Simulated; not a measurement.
# A two-dimensional sheet of ZrSeS: a line through a two-coordinate scan, part 2 of 2

How does the energy of a two-dimensional sheet of ZrSeS (3 atoms in the cell) vary with thickness: height of S3 above Se1, all heights scaled alike, at lattice constant a of the sheet (both vectors scaled alike) = 3.602 Å?

DFT PBE+D3(BJ), scalar-relativistic, plane waves, PAW.

### Step 7. Point (3.602 Å, 3.154 Å)

File input.yaml:

```yaml
crystal:
  lattice:
    - [3.602, 0.0, 0.0]
    - [-1.801, 3.1194235044, 0.0]
    - [0.0, 0.0, 32.1059203478]
  atoms:
    - { symbol: Se, position: [0.3333333333, 0.6666666667, 0.4508402365] }
    - { symbol: Zr, position: [0.6666666667, 0.3333333333, 0.503949558] }
    - { symbol: S, position: [0.0, 0.0, 0.5490775699] }
  periodic: [true, true, false]
basis:
  ecutwfc: 420
kpoints:
  mp_grid: { grid: [12, 12, 1] }
hamiltonian:
  xc: pbe
  dispersion: d3bj
scf:
  occupations: { method: gaussian, width: 0.02 }
output:
  forces: true
  stress: true
  eigenvalues: true
```

Started as:

```sh
dft run input.yaml --threads 1 --pin off --max-ram 3072MiB --backend cpu --events-out ev --progress --plain --runs-dir out
```

Log, cut to the lines that bear on the results:

```text
[...]
SCF converged after 7 iterations
Free energy (F): -10560.080258 eV
[...]
E sigma→0 (E₀):  -10560.080258 eV
Fermi energy:    -5.386448 eV
[...]
--- Forces (eV/Å), atoms counted from 1 ---
  atom   1  Se    -0.00000000     0.00000000     0.16091307
  atom   2  Zr     0.00000000    -0.00000000    -0.13918319
  atom   3  S      0.00000000    -0.00000000    -0.02178298
[...]
--- 2D stress c σ (N/m, compression-positive) ---
        2.395564       0.000000       0.000000
        0.000000       2.395564       0.000000
        0.000000       0.000000       0.000000
  P = ½ c Tr σ = 2.3956 N/m
--- Band table (eV; the first three rows and the last of 19) ---
  k-point 0: bands = ["-54.8294", "-52.3427", "-52.3427", "-52.3358", "-52.3358", "-52.3321", "-32.9123", "-32.7503", "-32.7503", "-18.7371", "-17.7553", "-10.0525", "-8.3888", "-8.3888", "-7.1416", "-5.4946", "-5.4946", "-4.3516", "-4.3516", "-3.8968", "-0.9829"]
[...]
```

It took 14 s on 1 thread of Arm Neoverse V1, shared host; peak memory 0.52 GiB.

Read from this run: gap on the mesh 0.22 eV (a mesh can miss band crossings, so it may be none).

### Step 8. Grid point (3.602 Å, 3.260 Å)

File input.yaml:

```yaml
crystal:
  lattice:
    - [3.602, 0.0, 0.0]
    - [-1.801, 3.1194235044, 0.0]
    - [0.0, 0.0, 32.1059203478]
  atoms:
    - { symbol: Se, position: [0.3333333333, 0.6666666667, 0.4491894507] }
    - { symbol: Zr, position: [0.6666666667, 0.3333333333, 0.5040836764] }
    - { symbol: S, position: [0.0, 0.0, 0.5507283558] }
  periodic: [true, true, false]
basis:
  ecutwfc: 420
kpoints:
  mp_grid: { grid: [12, 12, 1] }
hamiltonian:
  xc: pbe
  dispersion: d3bj
scf:
  occupations: { method: gaussian, width: 0.02 }
output:
  forces: true
  stress: true
  eigenvalues: true
```

Started as:

```sh
dft run input.yaml --threads 1 --pin off --max-ram 3072MiB --backend cpu --events-out ev --progress --plain --runs-dir out
```

Log, cut to the lines that bear on the results:

```text
[...]
SCF converged after 8 iterations
Free energy (F): -10560.038292 eV
[...]
E sigma→0 (E₀):  -10560.038256 eV
Entropy (-TS):   -0.000071 eV (-0.024 meV/atom)
Fermi energy:    -5.401497 eV
[...]
--- Forces (eV/Å), atoms counted from 1 ---
  atom   1  Se    -0.00000000     0.00000000     0.77467987
  atom   2  Zr     0.00000000    -0.00000000    -0.19229929
  atom   3  S      0.00000000    -0.00000000    -0.58244526
[...]
--- 2D stress c σ (N/m, compression-positive) ---
        1.118503       0.000000       0.000000
        0.000000       1.118503       0.000000
        0.000000       0.000000       0.000000
  P = ½ c Tr σ = 1.1185 N/m
--- Band table (eV; the first three rows and the last of 19) ---
  k-point 0: bands = ["-54.9138", "-52.3530", "-52.3530", "-52.3474", "-52.3474", "-52.3458", "-32.9643", "-32.8199", "-32.8199", "-18.6378", "-17.7636", "-10.0092", "-8.1819", "-8.1819", "-7.1992", "-5.4262", "-5.4262", "-4.3282", "-4.3282", "-4.0752", "-1.2141"]
[...]
```

Wall time 15 s (1 thread of Arm Neoverse V1, shared host); peak memory 0.52 GiB.

This gives gap on the mesh 0.05 eV (a mesh can miss band crossings, so it may be none).

### Step 9. Changing settings: mp_grid.shift [0.5, 0.5, 0.0], dr2_threshold 1.0e-06

Changes to input.yaml since step 8:

```diff
@@ -13,3 +13,3 @@
 kpoints:
-  mp_grid: { grid: [12, 12, 1] }
+  mp_grid: { grid: [12, 12, 1], shift: [0.5, 0.5, 0.0] }
 hamiltonian:
@@ -19,5 +19,6 @@
   occupations: { method: gaussian, width: 0.02 }
+  convergence: { dr2_threshold: 1.0e-06 }
 output:
   forces: true
+  eigenvalues: true
   stress: true
-  eigenvalues: true
```

Started as:

```sh
dft run input.yaml --threads 1 --pin off --max-ram 3072MiB --backend cpu --events-out ev --progress --plain --runs-dir out
```

Log, cut to the lines that bear on the results:

```text
Warning: crystal.symmetry: narrowed to the stabiliser of the k-point mesh — unitary ops 6 → 2; excluded 4 operations that carry a point of the 12×12×1 mesh (shift [0.5, 0.5, 0]) off the mesh (the run samples exactly the mesh kpoints.mp_grid names, as under crystal.symmetry.detect: false, [...]
Warning: scf.convergence.dr2_threshold = 1e-6 eV is looser than this run's default, which is 1e-7 eV or tighter. The error in the forces grows as the threshold's square root, so leave the key out unless less accurate forces are enough
Warning: output.stress: scf.convergence.dr2_threshold = 1e-6 eV is looser than the 3e-10 eV advised for a printed stress (1e-10 eV for each atom of the cell: 3). What an SCF threshold leaves in a stress goes as its square root, and in the free energy as the threshold itself, and one [...]
Warning: RAYON_NUM_THREADS=1 ignored (pool sized by the plan → 1); use --threads N
[...]
[... 5 set-up lines as earlier in the session ...]
[...]
Crystal: 3 atoms, lattice volume = 360.747 Å³
Basis set: ecut = 420 eV, 6959 PW (Γ), exchange–correlation on 50×50×432 points (8 copies of the dense FFT grid, shifted against one another)
Bands: 21, of which v1, the nominal top of the filled ones, is band 17 counted from 1 (16 counted from 0)
Symmetry: 2 space group operations
k-points: 42 of 144 (time reversal used)
[...]
SCF iter   1: F=—  HF=-10560.045039 eV  |F-HF|=—  |Δ(HF+E_count)|=         —  Δρ=1.29e-3  dr2=7.00e-2  ethr=1.77e-3  ⟨swp⟩=13.3  Hψ=6672  notcnv=0
[...]
SCF iter   7: F=-10560.039238 eV  HF=-10560.039238 eV  |F-HF|=3.53e-7  |Δ(HF+E_count)|=   2.37e-7  Δρ=7.46e-6  dr2=5.12e-7  ethr=2.94e-9  ⟨swp⟩=5.2  Hψ=4344  notcnv=0
[...]
SCF converged after 7 iterations
Free energy (F): -10560.039238 eV
[...]
E sigma→0 (E₀):  -10560.039238 eV
Fermi energy:    -5.430794 eV
[...]
--- Forces (eV/Å), atoms counted from 1 ---
  atom   1  Se    -0.00047234     0.00027271     0.77265912
  atom   2  Zr     0.00035644    -0.00020579    -0.19116524
  atom   3  S      0.00011813    -0.00006820    -0.58139541
[...]
--- 2D stress c σ (N/m, compression-positive) ---
        1.102350       0.014433       0.000000
        0.014433       1.119015       0.000000
        0.000000       0.000000       0.000000
  P = ½ c Tr σ = 1.1107 N/m
--- Band table (eV; the first three rows and the last of 42) ---
  k-point 0: bands = ["-54.9108", "-52.3543", "-52.3541", "-52.3488", "-52.3486", "-52.3469", "-32.9589", "-32.8331", "-32.8215", "-18.5844", "-17.7568", "-9.9335", "-8.3984", "-8.1609", "-7.0286", "-5.8898", "-5.6486", "-4.2247", "-4.1939", "-3.9024", "-1.4766"]
[...]
```

Wall time 36 s (1 thread of Arm Neoverse V1, shared host); peak memory 0.64 GiB.

| run | ending | energy change | gap (eV) | force (eV/Å) | cycles | time |
| --- | --- | --- | --- | --- | --- | --- |
| step 8 | converged | 0 | 0.05 | 0.77 | 8 | 15 s |
| variant | converged | -0.3 meV/atom | 0.15 | 0.77 | 7 | 36 s |

Changing the k-point mesh and convergence setting moves the energy by -0.3 meV/atom, and the gap on the mesh goes from 0.05 to 0.15 eV. The energy is not variational in the mesh, so the sign tells nothing. A gap read on a mesh depends on which points the mesh holds, and a coarse mesh shifts the density too. Cost: 7 SCF cycles against 8, 36 s against 15 s.

### Step 10. Point (3.602 Å, 3.366 Å)

File input.yaml:

```yaml
crystal:
  lattice:
    - [3.602, 0.0, 0.0]
    - [-1.801, 3.1194235044, 0.0]
    - [0.0, 0.0, 32.1059203478]
  atoms:
    - { symbol: Se, position: [0.3333333333, 0.6666666667, 0.4475386648] }
    - { symbol: Zr, position: [0.6666666667, 0.3333333333, 0.5042177948] }
    - { symbol: S, position: [0.0, 0.0, 0.5523791417] }
  periodic: [true, true, false]
basis:
  ecutwfc: 420
kpoints:
  mp_grid: { grid: [12, 12, 1] }
hamiltonian:
  xc: pbe
  dispersion: d3bj
scf:
  occupations: { method: gaussian, width: 0.02 }
output:
  forces: true
  stress: true
  eigenvalues: true
```

Started as:

```sh
dft run input.yaml --threads 1 --pin off --max-ram 3072MiB --backend cpu --events-out ev --progress --plain --runs-dir out
```

Log, cut to the lines that bear on the results:

```text
[...]
SCF converged after 7 iterations
Free energy (F): -10559.938899 eV
[...]
E sigma→0 (E₀):  -10559.938792 eV
Entropy (-TS):   -0.000214 eV (-0.071 meV/atom)
Fermi energy:    -5.452316 eV
[...]
--- Forces (eV/Å), atoms counted from 1 ---
  atom   1  Se    -0.00000000     0.00000000     1.27591501
  atom   2  Zr     0.00000000    -0.00000000    -0.17796876
  atom   3  S      0.00000000    -0.00000000    -1.09796606
[...]
--- 2D stress c σ (N/m, compression-positive) ---
       -0.154330       0.000000       0.000000
        0.000000      -0.154330       0.000000
        0.000000       0.000000       0.000000
  P = ½ c Tr σ = -0.1543 N/m
--- Band table (eV; the first three rows and the last of 19) ---
  k-point 0: bands = ["-54.9804", "-52.3986", "-52.3986", "-52.3938", "-52.3938", "-52.3924", "-32.9994", "-32.8761", "-32.8761", "-18.5520", "-17.7761", "-9.9697", "-7.9791", "-7.9791", "-7.2640", "-5.3700", "-5.3700", "-4.3025", "-4.3025", "-4.2422", "-1.4318"]
[...]
```

It took 13 s on 1 thread of Arm Neoverse V1, shared host; peak memory 0.52 GiB.

Read from this run: work function 5.49 eV (top face), 5.41 eV (bottom face).

### Step 11. The line in numbers

The summary covers parts 1 to 2.

```
thickness: height of S3 above Se1, all heights scaled alike (Å)  step  energy (meV/atom)  slope (meV/atom per Å)  band gap on the k-mesh (eV)
                                                          2.732     3                172                    −880                         0.92
                                                          2.837     4                 93                    −635                         0.74
                                                          2.943     5                 38                    −400                         0.56
                                                          3.049     6                  7                    −176                         0.39
                                                          3.154     7                  0                      32                         0.22
                                                          3.260     8                 14                     229                         0.05
                                                          3.366    10                 47                     398                         0.00
```

Energies count from the lowest point of the line. Slopes come from the forces (and the stress, where the cell changes), not from differences of energies.

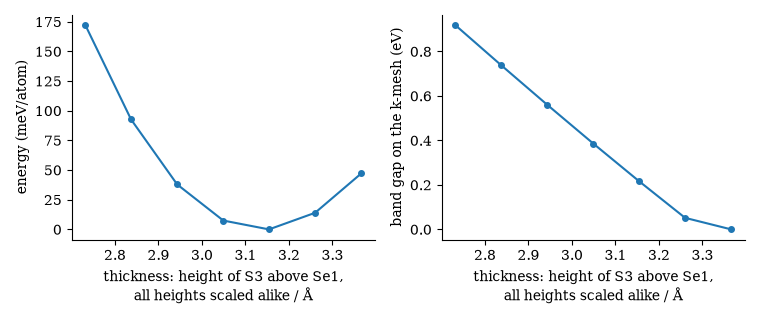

Energy and band gap on the k-mesh along the line.

| run | outcome |
| --- | --- |
| step 9, run with mp_grid.shift [0.5, 0.5, 0.0], dr2_threshold 1.0e-06 (against step 8) | -0.3 meV/atom; the gap on the mesh goes from 0.05 to 0.15 eV |

What this shows: Along the line the energy is lowest at 3.154 Å. Energies and slopes round the minimum, fitted together, put the minimum at 3.1371 Å, with a curvature of about 1900 meV/atom per Å². The highest point computed, at 2.732 Å, lies 172 meV/atom above the lowest. The gap on the mesh reads zero on part of the line; semilocal functionals close small gaps early. This is one cut through a surface in two coordinates; the map's lowest point lies off it. The gap on the mesh closes on part of the grid.
